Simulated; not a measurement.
## Run report: MgSe, field-gradient calculation

MgSe (4 atoms in the cell), computed with DFT, PBE, plane waves, PAW, no spin polarisation.

The structure derives from a Materials Project entry. Figures and captions count atoms from 1; the log counts them from 0 in places.

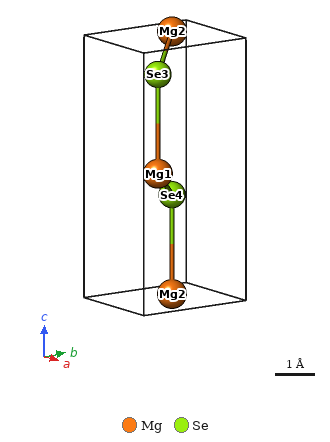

The input geometry (ball-and-stick view of the cell of the calculation, seen slightly off an axis; atoms are numbered from 1 in the order of the input).

Results in brief

- outcome: converged
- space group (tolerance 0.01 Å): P6₃mc (186)
- electrons treated: 52
- free energy: −14790.7970 eV
- Fermi energy: 5.553 eV
- gap on the k-point mesh: 2.67 eV
- pressure: 1.12 GPa
- field gradient V_zz (10²¹ V/m²): Mg 0.0858, Mg 0.0858, Se −0.10, Se −0.10
- largest force (length of the vector), held atoms and coordinates included: 0.011 eV/Å
- hardware: 1 thread of AMD EPYC (Zen 5), 64 GiB of memory available, shared host
- wall time: 4.2 s
- peak memory: 0.55 GiB

Notes

Settings chosen away from the usual ones: scf.occupations.method = "fermi_dirac", scf.occupations.width = 0.005, scf.mixing.algorithm = "msr1", scf.mixing.beta = 0.05, basis.ecutrho_ratio = 12.

Input file
```yaml
crystal:
  lattice:
    - [4.2214672133, 0.0, 0.0]
    - [-2.1107336067, 3.655897848, 0.0]
    - [0.0, 0.0, 6.81671783]
  atoms:
    - { symbol: Mg, position: [0.6666666667, 0.3333333333, 0.49831224] }
    - { symbol: Mg, position: [0.3333333333, 0.6666666667, 0.99831224] }
    - { symbol: Se, position: [0.6666666667, 0.3333333333, 0.87668776] }
    - { symbol: Se, position: [0.3333333333, 0.6666666667, 0.37668776] }
kpoints:
  mp_grid: { grid: [8, 8, 4] }
scf:
  occupations: { method: fermi_dirac, width: 0.005 }
  mixing: { algorithm: msr1, beta: 0.05 }
hamiltonian:
  xc: pbe
  pseudopotentials: { kind: paw, frozen_core: stored }
output:
  forces: true
  stress: true
  populations: true
  efg: { quadrupole_moments_barn: { Mg: 0.1994 } }
basis:
  ecutrho_ratio: 12
```

Launched with:
```bash
dft run input.yaml --threads 1 --pin off --max-ram 3072MiB --backend cpu --events-out ev --progress --plain --runs-dir out
```

What the program printed
```
Engine: dft, x86_64-unknown-linux-gnu
Pseudopotentials: kind: paw
Pseudopotential: Mg, paw, valence charge 10, recommended cutoff 420 eV (normal), Mg.paw
Pseudopotential: Se, paw, valence charge 16, recommended cutoff 420 eV (normal), Se.paw
Functional definition: PBE
  parameter kappa = 0.804
  parameter beta = 0.06672455060314922
  exchange = pbe_x(kappa = kappa, mu = beta*pi^2/3)
  correlation = pbe_c(beta = beta)
Crystal: 4 atoms, lattice volume = 105.204 Å³
Basis set: ecut = 420 eV, 2033 PW (Γ), exchange–correlation on 100×100×160 points (8 copies of the dense FFT grid, shifted against one another)
Bands: 32, of which v1, the nominal top of the filled ones, is band 26 counted from 1 (25 counted from 0)
Symmetry: 12 space group operations
Space group: P63mc (ITA 186), of the structure as read, at distance tolerance 4.7e-5 Å
k-points: 30 of 256 (time reversal used)
Non-local potential: Mg, projectors of the file, l = 0: 3, l = 1: 2, l = 2: 1
Non-local potential: Se, projectors of the file, l = 0: 2, l = 1: 2, l = 2: 3, l = 3: 1
PAW form: soft (Blöchl's): semilocal exchange-correlation on the pseudo side does not see the compensation charge
PAW one-centre angular grid: Mg, 110 points (default); XC on 64 Gauss nodes
PAW one-centre angular grid: Se, 590 points (default); XC on 64 Gauss nodes
Initial density: superposition of atomic densities (neutral atoms: chi_scale 0, normalization atom), corrected by the library's trained network
Initial wavefunctions: pseudopotential atomic-orbital guess
Functional: x = pbe(κ = 0.804, μ = 0.2195149727645171), c = pbe(β = 0.06672455060314922)
SCF iter   1: F=—  HF=-14790.797923 eV  |F-HF|=—  |Δ(HF+E_count)|=         —  Δρ=5.74e-4  dr2=4.96e-4  ethr=1.77e-3  ⟨swp⟩=6.6  Hψ=4197  notcnv=0
preconditioner: auto → Resta (q_TF=auto, 2.426 Å⁻¹)  ε∞=3.1  [insulator: Δε(μ)=2.660 eV  Ē_g=10.018 eV  σ=0.005 eV  W_gap=1.00  n_scr=22 (ndim 8)  ℏωp=14.5 eV  f_vac=0.117  D(μ)=0.00/eV (n_scr^D=0)  ε∞_Penn≈3.1]
SCF iter   2: F=—  HF=-14790.797152 eV  |F-HF|=—  |Δ(HF+E_count)|=   7.71e-4  Δρ=5.29e-4  dr2=5.48e-4  ethr=9.54e-7  ⟨swp⟩=2.7  Hψ=1973  notcnv=0  defer=29
SCF iter   3: F=—  HF=-14790.797126 eV  |F-HF|=—  |Δ(HF+E_count)|=   2.65e-5  Δρ=5.05e-4  dr2=4.98e-4  ethr=9.54e-7  ⟨swp⟩=1.0  Hψ=908  notcnv=0  defer=29
SCF iter   4: F=—  HF=-14790.796961 eV  |F-HF|=—  |Δ(HF+E_count)|=   1.65e-4  Δρ=1.28e-4  dr2=1.26e-5  ethr=9.54e-7  ⟨swp⟩=2.1  Hψ=1282  notcnv=0  defer=29
SCF iter   5: F=—  HF=-14790.796973 eV  |F-HF|=—  |Δ(HF+E_count)|=   1.16e-5  Δρ=6.59e-5  dr2=3.38e-6  ethr=2.42e-8  ⟨swp⟩=3.0  Hψ=1686  notcnv=0  defer=29
SCF iter   6: F=—  HF=-14790.796977 eV  |F-HF|=—  |Δ(HF+E_count)|=   4.35e-6  Δρ=4.28e-5  dr2=1.43e-6  ethr=6.50e-9  ⟨swp⟩=3.0  Hψ=1615  notcnv=0  defer=29
SCF iter   7: F=—  HF=-14790.796977 eV  |F-HF|=—  |Δ(HF+E_count)|=   2.00e-7  Δρ=4.32e-5  dr2=1.16e-6  ethr=2.75e-9  ⟨swp⟩=1.8  Hψ=1461  notcnv=0  defer=29
SCF iter   8: F=—  HF=-14790.796977 eV  |F-HF|=—  |Δ(HF+E_count)|=   2.57e-7  Δρ=3.80e-5  dr2=8.94e-7  ethr=2.23e-9  ⟨swp⟩=1.0  Hψ=908  notcnv=0  defer=29
SCF iter   9: F=—  HF=-14790.796976 eV  |F-HF|=—  |Δ(HF+E_count)|=   2.01e-7  Δρ=3.35e-5  dr2=6.93e-7  ethr=1.72e-9  ⟨swp⟩=1.0  Hψ=908  notcnv=0  defer=29
SCF iter  10: F=-14790.796976 eV  HF=-14790.796976 eV  |F-HF|=3.31e-9  |Δ(HF+E_count)|=   7.19e-7  Δρ=2.11e-6  dr2=3.64e-9  ethr=1.92e-10  ⟨swp⟩=6.3  Hψ=4779  notcnv=0
SCF 1 converged in 10 iterations: F = -14790.796976 eV  dr2 = 3.64e-9
  greatest PAW one-centre occupation: 1.000 electrons in one spin orbital (limit 2), on the Mg atom at site 1 (counted from 0), in its partial waves of l = 0
```

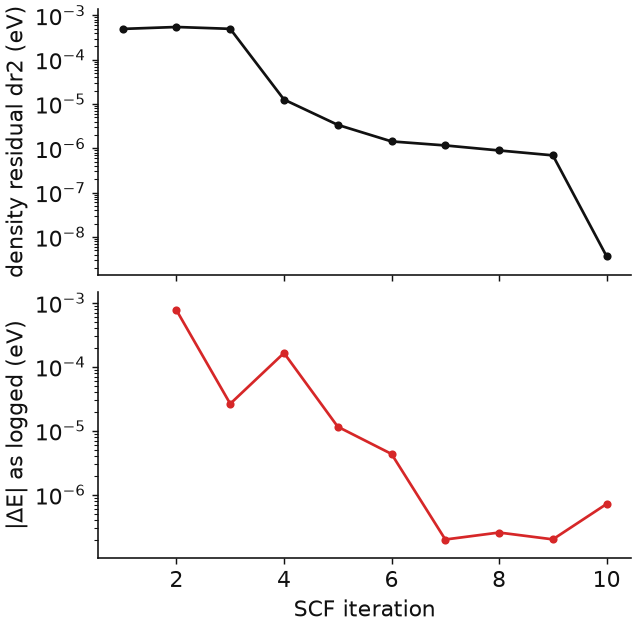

Convergence of the self-consistent field: density residual dr2 and size of the energy change against the SCF iteration. The residual falls almost steadily, with no more than small rises.

```
SCF converged after 10 iterations
Free energy (F): -14790.796976 eV
Harris-Foulkes:  -14790.796976 eV  (|F-HF|=3.31e-9)
Internal energy: -14790.796976 eV  (E = F + TS)
E sigma→0 (E₀):  -14790.796976 eV
Fermi energy:    5.553205 eV
--- Per-component energies (eV) ---
  E_band       = -1546.336625
  E_kinetic    = 391.629148
  E_local      = -8832.445313  (includes V_loc(G=0)·N_el)
  E_nonlocal   = -1002.540318
  E_hartree    = 3893.327846
  E_xc         = -268.239263
  E_vxc        = -273.553278  (∫ρ·V_xc dr)
  E_paw        = -4406.401292  (= ΣΔE_a)
  E_vpaw       = 383.919272  (= ΣTr[D̂ρ^β])
  E_aug_tail   = 0.000007  (compensation charges beyond the density's cutoff)
  E_ewald      = -4566.127790
  E_smearing   = -0.000000  (= −TS)
  E_closure    = -0.000000  (closes the sum)
  Σ components = -14790.796976   (vs F -14790.796976, Δ=0.00e0)
--- Forces (eV/Å), atoms counted from 1 ---
  atom   1  Mg     0.00000000     0.00000000    -0.01079978
  atom   2  Mg     0.00000000    -0.00000000    -0.01079978
  atom   3  Se    -0.00000000     0.00000000     0.01077997
  atom   4  Se     0.00000000    -0.00000000     0.01077997
  max |Σ_I F_I| component: 3.96e-5 eV/Å
--- Stress (GPa, compression-positive) ---
        1.133392       0.000000      -0.000000
       -0.000000       1.133392       0.000000
       -0.000000      -0.000000       1.105281
  P = ⅓ Tr σ = 1.1240 GPa (11.240 kbar)
--- PAW observables at the nuclei: V_zz in 10²¹ V/m², potentials from the cell's mean, atoms counted from 1 ---
  atom   1  Mg V_zz =    +0.085819   η = 0.0000   by run symmetry: allowed   C_q = +0.4138 MHz
            electrostatic potential = -1099.063167 V   contact ρ = none
  atom   2  Mg V_zz =    +0.085819   η = 0.0000   by run symmetry: allowed   C_q = +0.4138 MHz
            electrostatic potential = -1099.063167 V   contact ρ = none
  atom   3  Se V_zz =    -0.102874   η = 0.0000   by run symmetry: allowed
            electrostatic potential = -4707.224166 V   contact ρ = none
  atom   4  Se V_zz =    -0.102874   η = 0.0000   by run symmetry: allowed
            electrostatic potential = -4707.224166 V   contact ρ = none
--- Band table (eV; the first three rows and the last of 30) ---
  k-point 0: bands = ["-70.2186", "-70.2185", "-41.3487", "-41.3487", "-41.3486", "-41.3486", "-41.3484", "-41.3480", "-41.3441", "-41.3441", "-41.3441", "-41.3441", "-36.9754", "-36.9736", "-36.9723", "-36.9723", "-36.9720", "-36.9720", "-7.4514", "-6.8702", "0.9770", "3.7229", "3.7229", "4.1596", "4.1596", "4.2202", "6.8863", "8.1545", "11.0351", "11.0351", "11.5900", "12.0563"]
  k-point 1: bands = ["-70.2186", "-70.2185", "-41.3487", "-41.3487", "-41.3486", "-41.3486", "-41.3483", "-41.3481", "-41.3441", "-41.3441", "-41.3441", "-41.3441", "-36.9751", "-36.9739", "-36.9723", "-36.9723", "-36.9720", "-36.9720", "-7.3754", "-6.9660", "1.3120", "3.4316", "3.7827", "3.7827", "4.0912", "4.0912", "7.6554", "8.2903", "11.0258", "11.0258", "11.2111", "11.7080"]
  k-point 2: bands = ["-70.2186", "-70.2186", "-41.3487", "-41.3487", "-41.3487", "-41.3487", "-41.3482", "-41.3482", "-41.3441", "-41.3441", "-41.3441", "-41.3441", "-36.9745", "-36.9745", "-36.9722", "-36.9722", "-36.9722", "-36.9722", "-7.1804", "-7.1804", "2.2180", "2.2180", "3.9326", "3.9326", "3.9326", "3.9326", "8.4047", "8.4047", "11.2048", "11.2048", "11.2256", "11.2256"]
  k-point 29: bands = ["-70.2185", "-70.2185", "-41.3485", "-41.3485", "-41.3484", "-41.3484", "-41.3481", "-41.3481", "-41.3441", "-41.3441", "-41.3441", "-41.3441", "-36.9746", "-36.9746", "-36.9731", "-36.9731", "-36.9728", "-36.9728", "-6.7609", "-6.7609", "1.3227", "1.3227", "2.4040", "2.4040", "3.6463", "3.6463", "9.1257", "9.1257", "10.3452", "10.3452", "11.6512", "11.6512"]
--- Löwdin populations: 4 sites ---
  site symbol       q [e]
     0     Mg      8.5996
     1     Mg      8.5996
     2     Se     17.2784
     3     Se     17.2784
  spilling = 0.004695 (of n_electrons = 52.000000)
```

File populations.tsv
```
# site	symbol	l	j	q
# orbitals = lowdin
# n_electrons = 52.000000
# spilling = 0.004695
0	Mg	0_2S	-	1.998287
0	Mg	0_3S	-	0.601343
0	Mg	1_2P	-	5.999943
1	Mg	0_2S	-	1.998287
1	Mg	0_3S	-	0.601343
1	Mg	1_2P	-	5.999943
2	Se	0_4S	-	1.868847
2	Se	1_4P	-	5.409627
2	Se	2_3D	-	9.999881
3	Se	0_4S	-	1.868847
3	Se	1_4P	-	5.409627
3	Se	2_3D	-	9.999881
```

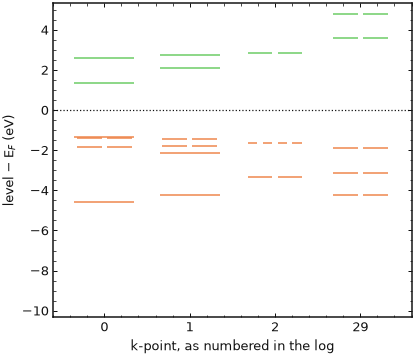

Kohn–Sham levels near the Fermi level (dotted) at the few k-points that the log prints; levels within 0.02 eV of each other stand side by side. Among these points the highest filled and lowest empty levels are 2.67 eV apart, which is the gap on the mesh.
